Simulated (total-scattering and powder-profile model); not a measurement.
# How small crystallites broaden the lines of Li₂VO₂F

Li₂VO₂F in the monoclinic space group P2₁/m, a = 5.171 Å, b = 2.945 Å, c = 7.312 Å and β = 90.2° (computed by DFT). The lines were simulated for X-rays of 0.8266 Å with everything equal but the crystallites: large ones, ones of 100 nm and 50 nm, and ones with a microstrain of 0.2 %. The left panel shows the shape that the simulation gives one line, without its neighbours; the right one shows the widths of all lines.

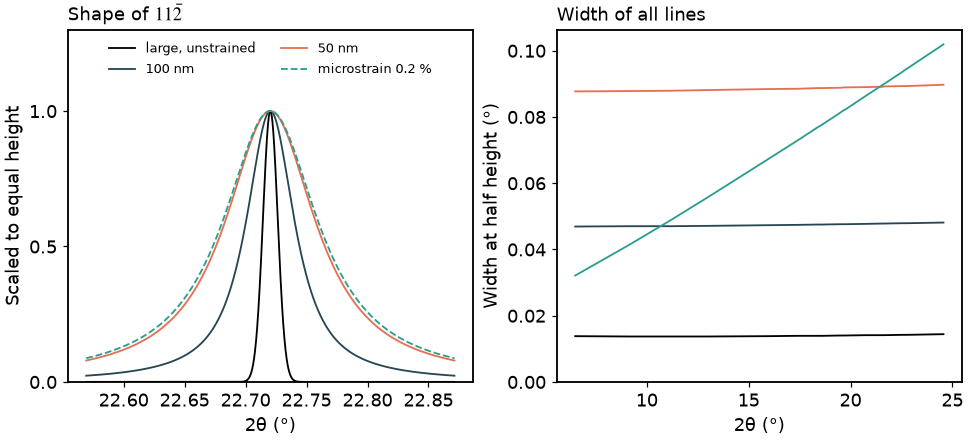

(112̄) at 22.7° is 0.014° wide for large, unstrained crystallites, which is the instrument's share, and 0.089° for crystallites of 50 nm. Scherrer's formula D = 0.9λ/(β cos θ), with the difference of 0.075° as β, gives 58 nm against the 50 nm put in; the two widths don't simply add, since the instrument's part is Gaussian and that of the size Lorentzian. Microstrain, a spread of the lattice constants, broadens lines by 4ε tan θ and so acts most at high angles (0.032° to 0.102° wide over this range at 0.2 %), while the size broadens them by 1/cos θ, nearly evenly at low angles. That difference tells the two apart. The structure is taken as given: this run doesn't tell whether it is the form that the compound takes at room conditions.
